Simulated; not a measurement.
**C3H9NO: a spread of methods and bases**

How do the results and run time of C3H9NO respond when the settings are drawn wide?

The runs use an electronic-structure code, Gaussian basis; the settings change from run to run.

### Step 1. The relaxed structure

The structure was relaxed beforehand with PBE0-D4 in a triple-zeta def2 set.

14 atoms, charge 0, spin multiplicity 1.

Atoms are counted from 1 here; the program's logs count them from 0.

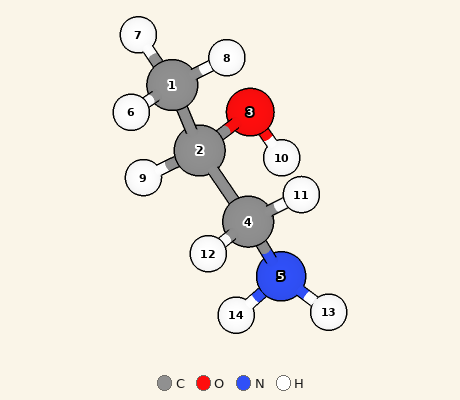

The structure; carbon grey, oxygen red, nitrogen blue, hydrogen white; atoms are numbered from 1 in the order of the file.

### Step 2. B3LYP5/pcseg-2

Set apart from the defaults: density fitting with def2-universal-jkfit.

Input file in.yaml:

```yaml
crystal:
  periodic: [false, false, false]
  atoms:
    - {symbol: C, position_ang: [-1.718765, 0.317726, 0.512547]}
    - {symbol: C, position_ang: [-0.334776, 0.537408, -0.047667]}
    - {symbol: O, position_ang: [0.364832, 1.417912, 0.799077]}
    - {symbol: C, position_ang: [0.448756, -0.760485, -0.181435]}
    - {symbol: N, position_ang: [1.818585, -0.447237, -0.566473]}
    - {symbol: H, position_ang: [-2.303255, -0.338874, -0.136714]}
    - {symbol: H, position_ang: [-2.245420, 1.268858, 0.604243]}
    - {symbol: H, position_ang: [-1.656175, -0.133369, 1.506012]}
    - {symbol: H, position_ang: [-0.424911, 0.984232, -1.054541]}
    - {symbol: H, position_ang: [1.299549, 1.263521, 0.594586]}
    - {symbol: H, position_ang: [0.475915, -1.244250, 0.799840]}
    - {symbol: H, position_ang: [-0.069135, -1.438976, -0.873952]}
    - {symbol: H, position_ang: [2.447909, -1.212833, -0.370813]}
    - {symbol: H, position_ang: [1.883792, -0.242732, -1.555809]}
basis:
  gaussian: {orbitals: pcseg-2, fitting: {mean_field: def2-universal-jkfit}}
hamiltonian: {xc: {name: B3LYP5}}
```

Run with:

```
> dft run in.yaml --threads 4 --pin off --events-out ev --progress --plain --max-ram 10444MiB
```

The log of the run:

```text
Functional definition: B3LYP5
  name "B3LYP5"
  cite "Stephens, Devlin, Chabalowski & Frisch, J. Phys. Chem. 98, 11623 (1994) doi:10.1021/j100096a001"
  cite "Becke, Phys. Rev. A 38, 3098 (1988) doi:10.1103/PhysRevA.38.3098"
  cite "Lee, Yang & Parr, Phys. Rev. B 37, 785 (1988) doi:10.1103/PhysRevB.37.785"
  cite "Vosko, Wilk & Nusair, Can. J. Phys. 58, 1200 (1980) doi:10.1139/p80-159"
  parameter a0 = 0.2
  parameter ax = 0.72
  parameter ac = 0.81
  exchange = (1 - a0 - ax)*slater_x + ax*b88_x + a0*exact_x
  correlation = (1 - ac)*vwn5_c + ac*lyp_c
541 factors; integrals over basis functions are off by at most 1.0e0 eV
mean field evaluation 1: about -6779.0555 eV, gradient 8.4e1 eV
mean field evaluation 2: about -6761.7562 eV, gradient 1.2e2 eV
mean field evaluation 4: about -6793.6902 eV, gradient 7.3e0 eV
mean field evaluation 8: about -6793.7948 eV, gradient 1.7e-1 eV
mean field evaluation 16: about -6793.7948 eV, gradient 6.7e-5 eV
mean field -6793.79484883 eV, -249.6673556950 hartree, gradient 6.7e-5 eV, S^2 0.000000; 0 other end points of the search recorded, 0 dependent functions left out
reference -6793.79513861 eV, -249.6673663441 hartree; 21, 21 occupied and 255, 255 virtual orbitals, 541 factors
Total energy: -6793.79513861 eV, -249.6673663441 hartree
```

It took 1.1 s on 4 threads of AMD EPYC 9R45, shared host.

### Step 3. B97/def2-mTZVPP

Options: relativity set to none, high accuracy.

Changes to in.yaml since step 2:

```diff
@@ -18,3 +18,4 @@
 basis:
-  gaussian: {orbitals: pcseg-2, fitting: {mean_field: def2-universal-jkfit}}
-hamiltonian: {xc: {name: B3LYP5}}
+  gaussian: {orbitals: def2-mTZVPP}
+hamiltonian: {xc: {name: B97}, pseudopotentials: {relativity: none}}
+accuracy: high
```

The command is unchanged.

The log of the run, shortened:

```text
Functional definition: B97
  name "B97"
  cite "Becke, J. Chem. Phys. 107, 8554 (1997) doi:10.1063/1.475007"
[...]
      + integral(e_c_pw_opposite_spin*poly(b97_u_opposite, cos0, cos1, cos2))
3382 factors; integrals over basis functions are off by at most 5.6e-9 eV
[...]
mean field -6795.01468686 eV, -249.7121839158 hartree, gradient 5.5e-8 eV, S^2 0.000000; 0 other end points of the search recorded, 0 dependent functions left out
reference -6795.01468883 eV, -249.7121839881 hartree; 21, 21 occupied and 129, 129 virtual orbitals, 3382 factors
Total energy: -6795.01468883 eV, -249.7121839881 hartree
```

It took 6 s on 4 threads of AMD EPYC 9R45, shared host; peak memory 0.98 GiB.

### Step 4. BLYP/aug-cc-pVDZ

Options: D3(BJ) with three-body dispersion, the search for lower states set to full.

Changes to in.yaml since step 3:

```diff
@@ -18,4 +18,5 @@
 basis:
-  gaussian: {orbitals: def2-mTZVPP}
-hamiltonian: {xc: {name: B97}, pseudopotentials: {relativity: none}}
-accuracy: high
+  gaussian: {orbitals: aug-cc-pVDZ}
+hamiltonian: {xc: {name: BLYP}, dispersion: d3bjatm}
+scf: {lower_state_search: full}
+output: {forces: true}
```

Same command.

The log of the run, shortened:

```text
Functional definition: BLYP
  name "BLYP"
  cite "Becke, Phys. Rev. A 38, 3098 (1988) doi:10.1103/PhysRevA.38.3098"
  cite "Lee, Yang & Parr, Phys. Rev. B 37, 785 (1988) doi:10.1103/PhysRevB.37.785"
[...]
1689 factors; their error is unknown
[...]
mean field -6792.77328775 eV, -249.6298140178 hartree, gradient 2.3e-5 eV, S^2 0.000000; 0 other end points of the search recorded, 0 dependent functions left out
[...]
reference -6792.77379031 eV, -249.6298324864 hartree; 21, 21 occupied and 175, 175 virtual orbitals, 1689 factors
Total energy: -6793.30962656 eV, -249.6495241055 hartree
Atom 0 at    -1.718765     0.317726     0.512547 Å, force    -0.191964     0.006147     0.064781 eV/Å
Atom 1 at    -0.334776     0.537408    -0.047667 Å, force    -0.315500    -0.282844    -0.393284 eV/Å
Atom 2 at     0.364832     1.417912     0.799077 Å, force    -0.085329     0.807261     0.757373 eV/Å
[...]
Atom 4 at     1.818585    -0.447237    -0.566473 Å, force     0.385475     0.382625     0.188690 eV/Å
Atom 5 at    -2.303255    -0.338874    -0.136714 Å, force    -0.231572    -0.256526    -0.264143 eV/Å
Atom 6 at    -2.245420     1.268858     0.604243 Å, force    -0.221140     0.374133     0.037246 eV/Å
Atom 7 at    -1.656175    -0.133369     1.506012 Å, force     0.014858    -0.179433     0.392488 eV/Å
Atom 8 at    -0.424911     0.984232    -1.054541 Å, force    -0.034955     0.173796    -0.388174 eV/Å
Atom 9 at     1.299549     1.263521     0.594586 Å, force     0.676207    -0.021085    -0.086212 eV/Å
Atom 10 at     0.475915    -1.244250     0.799840 Å, force     0.021376    -0.190519     0.360015 eV/Å
Atom 11 at    -0.069135    -1.438976    -0.873952 Å, force    -0.208461    -0.253999    -0.277385 eV/Å
Atom 12 at     2.447909    -1.212833    -0.370813 Å, force     0.380891    -0.386517     0.080482 eV/Å
Atom 13 at     1.883792    -0.242732    -1.555809 Å, force     0.080316     0.115070    -0.537706 eV/Å
Dipole moment:     0.120200    -0.472287    -0.372260 e Å
```

Wall time 1.4 s (4 threads of AMD EPYC 9R45, shared host).

Largest force 1.110 eV/Å, dipole 2.95 D.

### Step 5. revPBE0/ANO-RCC-VTZP

This run has unrestricted orbitals, the search for lower states set to light.

Changes to in.yaml since step 4:

```diff
@@ -18,5 +18,6 @@
 basis:
-  gaussian: {orbitals: aug-cc-pVDZ}
-hamiltonian: {xc: {name: BLYP}, dispersion: d3bjatm}
-scf: {lower_state_search: full}
+  gaussian: {orbitals: ANO-RCC-VTZP}
+magnetization: {spin_polarized: true, initial_magnetization: 0}
+hamiltonian: {xc: {name: revPBE0}}
+scf: {lower_state_search: light}
 output: {forces: true}
```

The command is unchanged.

The log of the run, shortened:

```text
Functional definition: revPBE0
  name "revPBE0"
  cite "Zhang & Yang, Phys. Rev. Lett. 80, 890 (1998) doi:10.1103/PhysRevLett.80.890"
  cite "Adamo & Barone, J. Chem. Phys. 110, 6158 (1999) doi:10.1063/1.478522"
  cite "Perdew, Burke & Ernzerhof, Phys. Rev. Lett. 77, 3865 (1996) doi:10.1103/PhysRevLett.77.3865"
[...]
1653 factors; their error is unknown
[...]
mean field -6798.41128158 eV, -249.8370064693 hartree, gradient 2.7e-5 eV, S^2 0.000000; 0 other end points of the search recorded, 0 dependent functions left out
[...]
reference -6798.41134462 eV, -249.8370087862 hartree; 21, 21 occupied and 255, 255 virtual orbitals, 1653 factors
Total energy: -6798.41134462 eV, -249.8370087862 hartree
Relativity: scalar
Atom 0 at    -1.718765     0.317726     0.512547 Å, force    -0.169483    -0.014854     0.064636 eV/Å
[...]
Atom 4 at     1.818585    -0.447237    -0.566473 Å, force     0.195982     0.002036    -0.071793 eV/Å
Atom 5 at    -2.303255    -0.338874    -0.136714 Å, force    -0.003291     0.010401     0.011428 eV/Å
Atom 6 at    -2.245420     1.268858     0.604243 Å, force    -0.006335    -0.013328     0.001307 eV/Å
Atom 7 at    -1.656175    -0.133369     1.506012 Å, force    -0.023347     0.005482    -0.011153 eV/Å
Atom 8 at    -0.424911     0.984232    -1.054541 Å, force     0.001865     0.004127     0.030762 eV/Å
Atom 9 at     1.299549     1.263521     0.594586 Å, force    -0.126779     0.054597     0.049625 eV/Å
Atom 10 at     0.475915    -1.244250     0.799840 Å, force     0.008562    -0.005170    -0.028250 eV/Å
Atom 11 at    -0.069135    -1.438976    -0.873952 Å, force     0.017318     0.009270     0.012177 eV/Å
Atom 12 at     2.447909    -1.212833    -0.370813 Å, force    -0.011998     0.013932    -0.031441 eV/Å
Atom 13 at     1.883792    -0.242732    -1.555809 Å, force     0.017440    -0.027729     0.026558 eV/Å
Dipole moment:     0.125896    -0.480391    -0.378999 e Å
```

Run time: 7 s. Hardware: 4 threads of AMD EPYC 9R45, shared host; peak memory 1.3 GiB.

Largest force 0.277 eV/Å, dipole 3.00 D, ⟨S²⟩ 0.000.

### Step 6. MP2/def2-TZVPD

This run has atoms shaken by 0.03 Å, correlated electrons set to outside_noble_gas.

Input file in.yaml:

```yaml
crystal:
  periodic: [false, false, false]
  atoms:
    - {symbol: C, position_ang: [-1.693138, 0.305783, 0.547947]}
    - {symbol: C, position_ang: [-0.342533, 0.571123, -0.031076]}
    - {symbol: O, position_ang: [0.328816, 1.374854, 0.810400]}
    - {symbol: C, position_ang: [0.430890, -0.701305, -0.207554]}
    - {symbol: N, position_ang: [1.802250, -0.466698, -0.574491]}
    - {symbol: H, position_ang: [-2.289263, -0.252847, -0.090015]}
    - {symbol: H, position_ang: [-2.277706, 1.308653, 0.567855]}
    - {symbol: H, position_ang: [-1.614038, -0.120645, 1.565105]}
    - {symbol: H, position_ang: [-0.434647, 0.950367, -1.068053]}
    - {symbol: H, position_ang: [1.322727, 1.219761, 0.607992]}
    - {symbol: H, position_ang: [0.424461, -1.245802, 0.727224]}
    - {symbol: H, position_ang: [-0.087557, -1.460248, -0.864475]}
    - {symbol: H, position_ang: [2.475538, -1.212024, -0.343677]}
    - {symbol: H, position_ang: [1.825823, -0.269789, -1.569978]}
basis:
  gaussian: {orbitals: def2-TZVPD}
hamiltonian: {xc: {name: HF}}
correlation: {method: mp2, electrons: outside_noble_gas}
output: {forces: true}
```

Launched as before.

The log of the run, shortened:

```text
Functional definition: HF
  name "HF"
  cite "Fock, Z. Phys. 61, 126 (1930) doi:10.1007/BF01340294"
  parent pbe
[...]
1885 factors; integrals over basis functions are off by at most 1.3e-3 eV
[...]
mean field -6754.57330173 eV, -248.2259904245 hartree, gradient 1.1e-6 eV, S^2 0.000000; 0 other end points of the search recorded, 0 dependent functions left out
5 core orbitals not correlated: weight in the atoms' cores, before any rotation towards them, 1.000 or more for the frozen orbitals, at most 0.000 for the correlated occupied ones
reference -6754.57330173 eV, -248.2259904245 hartree; 16, 16 occupied and 248, 248 virtual orbitals, 1885 factors
second order -26.42871670 eV of doubles, -0.00000000 eV of singles
[...]
Total energy: -6781.00201844 eV, -249.1972278492 hartree
Atom 0 at    -1.693138     0.305783     0.547947 Å, force    -0.622762     2.957220     1.161905 eV/Å
[...]
Atom 4 at     1.802250    -0.466698    -0.574491 Å, force     0.690878     0.415416    -0.308375 eV/Å
Atom 5 at    -2.289263    -0.252847    -0.090015 Å, force    -1.037652    -1.697349    -1.177606 eV/Å
Atom 6 at    -2.277706     1.308653     0.567855 Å, force     1.078662    -1.461136     0.469437 eV/Å
Atom 7 at    -1.614038    -0.120645     1.565105 Å, force    -0.148281     0.214925    -0.527422 eV/Å
Atom 8 at    -0.434647     0.950367    -1.068053 Å, force    -0.188510     0.592272     0.170130 eV/Å
Atom 9 at     1.322727     1.219761     0.607992 Å, force    -1.929086     0.347213     0.365796 eV/Å
Atom 10 at     0.424461    -1.245802     0.727224 Å, force     0.146921     0.073331     0.750652 eV/Å
Atom 11 at    -0.087557    -1.460248    -0.864475 Å, force     0.193612     1.008038     0.040805 eV/Å
Atom 12 at     2.475538    -1.212024    -0.343677 Å, force    -0.761310     0.457628    -0.239991 eV/Å
Atom 13 at     1.825823    -0.269789    -1.569978 Å, force     0.479651    -0.069255     0.006137 eV/Å
Dipole moment:     0.157863    -0.462913    -0.360687 e Å
```

It took 6 s on 4 threads of AMD EPYC 9R45, shared host; peak memory 0.96 GiB.

Largest force 3.944 eV/Å, dipole 2.92 D.

[end of part 1 of 2]
